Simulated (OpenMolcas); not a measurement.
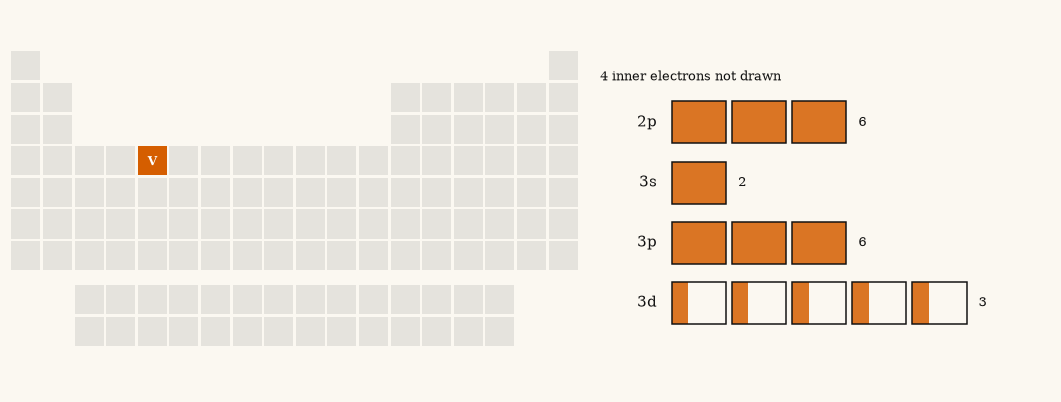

Left, the place of vanadium in the periodic table; right, the outer shells of the leading configuration of the lowest level: a box for each of the 2l + 1 orbitals, shaded by the share of the shell that is filled, with the electron count at the right.

# Multiconfigurational calculation: V²⁺ (part 1 of 2)

- system: V²⁺, among 4 point charges of −0.8 e at 2.05 Å, square (D4h), whose field is part of the energies.
- method: state-averaged CASSCF, active space 3 electrons in the shell 3d, basis ANO-RCC-VTZP, DKH2 scalar Hamiltonian, spin-orbit coupling by RASSI with atomic mean-field integrals (OpenMolcas)

## Input
```
&GATEWAY
Coord
1

V 0.0 0.0 0.0
Basis=ANO-RCC-VTZP
Group=XYZ
NoMove
AngMom=0.0 0.0 0.0
AMFI
XField
2 Angstrom 0
2.050000 0.000000 0.000000 -0.800000
0.000000 2.050000 0.000000 -0.800000
&SEWARD
&RASSCF
FileOrb=start.orb
Symmetry=1
Spin=4
nActEl=3 0 0
Inactive=3 6
Ras2=5 0
CIRoot=10 10 1
SDav=10
CIMx=300
Iter=120 100
PrWF=0.3
OrbListing=Nothing
MaxOrb=0
>>> COPY $Project.JobIph JOB001
&RASSCF
FileOrb=start.orb
Symmetry=1
Spin=2
nActEl=3 0 0
Inactive=3 6
Ras2=5 0
CIRoot=40 40 1
SDav=40
CIMx=300
Iter=120 100
PrWF=0.3
OrbListing=Nothing
MaxOrb=0
>>> COPY $Project.JobIph JOB002
&RASSI
NrOfJobIphs=2 10 40
1 2 3 4 5 6 7 8 9 10
1 2 3 4 5 6 7 8 9 10 11 12 13 14 15 16 17 18 19 20 21 22 23 24 25 26 27
28 29 30 31 32 33 34 35 36 37 38 39 40
IphNames
JOB001
JOB002
EJob
SpinOrbit
DIPRint=1.0
SOCoupling=1000.0
Subsets=2
Property=9
'ANGMOM' 1 'ANGMOM' 2 'ANGMOM' 3 'MLTPL  1' 1 'MLTPL  1' 2 'MLTPL  1' 3
'AMFI' 1 'AMFI' 2 'AMFI' 3
SOProperty=3
'ANGMOM' 1 'ANGMOM' 2 'ANGMOM' 3
```

The file start.orb holds starting orbitals from an earlier step. A driver script formed the levels outside the program, from RASSI's spin-orbit matrix and the active-space energies, averaged over the components of each term or state.

Launched with:
```bash
OMP_NUM_THREADS=1 MOLCAS_MEM=1689 MOLCAS_PROJECT=a pymolcas a.inp > a.log  # once for each step of the input, in one work folder
```

## Output (extracts)
```
--- SEWARD ---
Basis set label: V.ANO-RCC...6S5P3D2F1G.

      Electronic valence basis set:
      ------------------
      Associated Effective Charge  23.000000 au
      Associated Actual Charge     23.000000 au
      Nuclear Model: Point charge

      Shell  nPrim  nBasis  Cartesian Spherical Contaminant
         s      21       6        X
         p      15       5        X
         d      10       3                 X
         f       6       2                 X
         g       4       1                 X
                  Relativistic Douglas-Kroll-Hess integrals:
                    - DKH order of Hamiltonian: 2
                    - DKH order of Properties : 0
                  Atomic mean-field integrals
--- RASSCF ---
Wave function specifications:
      -----------------------------

      Number of closed shell electrons          18
      Number of electrons in active shells       3
      Max number of holes in RAS1 space          0
      Max nr of electrons in RAS3 space          0
      Number of inactive orbitals                9
      Number of active orbitals                  5
      Number of secondary orbitals              45
      Spin quantum number                      1.5
      State symmetry                             1
Orbital specifications:
      -----------------------

      Symmetry species                           1   2
                                                ag  au
      Frozen orbitals                            0   0
      Inactive orbitals                          3   6
      Active orbitals                            5   0
      RAS1 orbitals                              0   0
      RAS2 orbitals                              5   0
      RAS3 orbitals                              0   0
      Secondary orbitals                        22  23
      Deleted orbitals                           0   0
      Number of basis functions                 30  29
      Number of CSFs                            10
      Number of root(s) required                10
      Iter CI   SX   CI       RASSCF       Energy    max ROT     max BLB   max BLB  Level Ln srch  Step   QN
          iter iter root      energy       change     param      element    value   shift minimum  type update
 Nr of preliminary CI iterations:   1
        1   1   11    0  -949.00425598    0.00E+00  -1.43E-01*   5  11 2 -1.31E-01*  0.39   0.00    SX    NO
        2   1   10    0  -949.05368936   -4.94E-02* -3.76E-02    6  12 2  8.63E-02*  0.50   0.00    SX    NO
        3   1    9    0  -949.05849955   -4.81E-03*  1.92E-02    5  11 2 -1.06E-02*  0.48   0.00    SX    NO
        4   1    9    0  -949.05914368   -6.44E-04* -1.30E-02    6  12 2  8.08E-03*  0.48   0.00    SX    NO
        5   1    9    0  -949.05928967   -1.46E-04* -1.66E-02    6   9 1 -2.45E-03*  0.48   1.63    QN   YES
        6   1    8    0  -949.05936165   -7.20E-05* -3.60E-03    6  12 2 -1.77E-03*  0.48   1.18    QN   YES
        7   1    7    0  -949.05936631   -4.66E-06* -7.29E-04    6  12 2 -6.63E-04*  0.48   1.28    QN   YES
        8   1    6    0  -949.05936685   -5.44E-07* -8.01E-05    6  12 2 -8.24E-05   0.48   1.15    QN   YES
        9   1    5    0  -949.05936687   -2.20E-08* -2.44E-05    6   9 2  1.03E-05   0.48   1.10    QN   YES
       10   1    4    0  -949.05936687   -4.14E-10  -1.96E-06    3  11 1 -1.60E-06   0.48   1.08    QN   YES
      Convergence after 10 iterations
       11   1    4    0  -949.05936687   -8.07E-12  -1.96E-06    8  16 1  3.50E-07   0.48   1.08    QN   YES
      Natural orbitals and occupation numbers for root  1
      sym 1:   1.000000   0.181064   0.818936   0.818936   0.181064
      Natural orbitals and occupation numbers for root  2
      sym 1:   0.818936   0.181064   0.818936   1.000000   0.181064
      Natural orbitals and occupation numbers for root  3
      sym 1:   1.000000   1.000000  -0.000000   1.000000  -0.000000
::    RASSCF root number  1 Total energy:   -949.09008354
::    RASSCF root number  2 Total energy:   -949.09008354
::    RASSCF root number  3 Total energy:   -949.08678636
::    RASSCF root number  4 Total energy:   -949.08122467
::    RASSCF root number  5 Total energy:   -949.07472204
::    RASSCF root number  6 Total energy:   -949.07472204
::    RASSCF root number  7 Total energy:   -949.07413254
::    RASSCF root number  8 Total energy:   -949.02586742
::    RASSCF root number  9 Total energy:   -948.99802329
::    RASSCF root number 10 Total energy:   -948.99802329
--- RASSCF ---
Wave function specifications:
      -----------------------------

      Number of closed shell electrons          18
      Number of electrons in active shells       3
      Max number of holes in RAS1 space          0
      Max nr of electrons in RAS3 space          0
      Number of inactive orbitals                9
      Number of active orbitals                  5
      Number of secondary orbitals              45
      Spin quantum number                      0.5
      State symmetry                             1
Orbital specifications:
      -----------------------

      Symmetry species                           1   2
                                                ag  au
      Frozen orbitals                            0   0
      Inactive orbitals                          3   6
      Active orbitals                            5   0
      RAS1 orbitals                              0   0
      RAS2 orbitals                              5   0
      RAS3 orbitals                              0   0
      Secondary orbitals                        22  23
      Deleted orbitals                           0   0
      Number of basis functions                 30  29
      Number of CSFs                            40
      Number of root(s) required                40
      Iter CI   SX   CI       RASSCF       Energy    max ROT     max BLB   max BLB  Level Ln srch  Step   QN
          iter iter root      energy       change     param      element    value   shift minimum  type update
 Nr of preliminary CI iterations:   1
        1   1   10    0  -948.96371901    0.00E+00   1.64E-02    8  16 1 -1.06E-02*  0.47   0.00    SX    NO
        2   1    9    0  -948.96471829   -9.99E-04* -3.53E-03    4  12 2 -1.17E-02*  0.45   0.00    SX    NO
        3   1    9    0  -948.96483880   -1.21E-04* -2.62E-03    2  11 1  1.14E-03*  0.45   0.00    SX    NO
        4   1    8    0  -948.96485825   -1.95E-05* -1.48E-03    5  11 2 -1.43E-03*  0.45   0.00    SX    NO
        5   1    7    0  -948.96486279   -4.54E-06* -1.29E-03    6   9 1 -2.96E-04*  0.45   1.87    LS   YES
        6   1    8    0  -948.96486405   -1.26E-06* -9.65E-04    4  12 2  9.07E-04*  0.45   1.00    QN   YES
        7   1    7    0  -948.96486497   -9.22E-07* -2.93E-04    4  12 2  1.37E-04*  0.45   1.09    QN   YES
        8   1    6    0  -948.96486510   -1.29E-07* -1.57E-04    5  13 1  3.81E-05   0.45   1.54    LS   YES
        9   1    5    0  -948.96486512   -1.79E-08*  3.07E-05    3  11 1  3.72E-05   0.45   1.00    QN   YES
       10   1    4    0  -948.96486512   -2.12E-09   1.96E-06    4  15 2  3.37E-06   0.45   1.06    QN   YES
      Convergence after 10 iterations
       11   1    4    0  -948.96486512   -1.93E-11   1.96E-06    4   9 2 -7.76E-07   0.45   1.06    QN   YES
      Natural orbitals and occupation numbers for root  1
      sym 1:   1.563082   0.202466   0.202466   0.884287   0.147700
      Natural orbitals and occupation numbers for root  2
      sym 1:   0.904094   0.376329   0.906390   0.664497   0.148689
      Natural orbitals and occupation numbers for root  3
      sym 1:   0.904094   0.906390   0.376329   0.664497   0.148689
::    RASSCF root number  1 Total energy:   -949.02202287
::    RASSCF root number  2 Total energy:   -949.02190808
::    RASSCF root number  3 Total energy:   -949.02190808
::    RASSCF root number  4 Total energy:   -949.02103417
::    RASSCF root number  5 Total energy:   -949.01830413
::    RASSCF root number  6 Total energy:   -949.01756359
::    RASSCF root number  7 Total energy:   -949.01756359
::    RASSCF root number  8 Total energy:   -949.01563021
::    RASSCF root number  9 Total energy:   -949.01121423
::    RASSCF root number 10 Total energy:   -949.01100326
::    RASSCF root number 11 Total energy:   -949.01100326
::    RASSCF root number 12 Total energy:   -949.01025914
::    RASSCF root number 13 Total energy:   -949.00730136
::    RASSCF root number 14 Total energy:   -949.00492779
::    RASSCF root number 15 Total energy:   -949.00492779
::    RASSCF root number 16 Total energy:   -949.00447579
::    RASSCF root number 17 Total energy:   -948.99512908
::    RASSCF root number 18 Total energy:   -948.99005074
::    RASSCF root number 19 Total energy:   -948.98980026
::    RASSCF root number 20 Total energy:   -948.98980026
::    RASSCF root number 21 Total energy:   -948.98734557
::    RASSCF root number 22 Total energy:   -948.98245246
::    RASSCF root number 23 Total energy:   -948.97686467
::    RASSCF root number 24 Total energy:   -948.97686467
::    RASSCF root number 25 Total energy:   -948.97600532
::    RASSCF root number 26 Total energy:   -948.96629460
::    RASSCF root number 27 Total energy:   -948.96182831
::    RASSCF root number 28 Total energy:   -948.96182831
::    RASSCF root number 29 Total energy:   -948.92810943
::    RASSCF root number 30 Total energy:   -948.92676902
```

(Continued in part 2.) Outcome of the run: converged.

Run time: the OpenMolcas run behind this needed 17 s of wall time on one thread (processor not recorded).
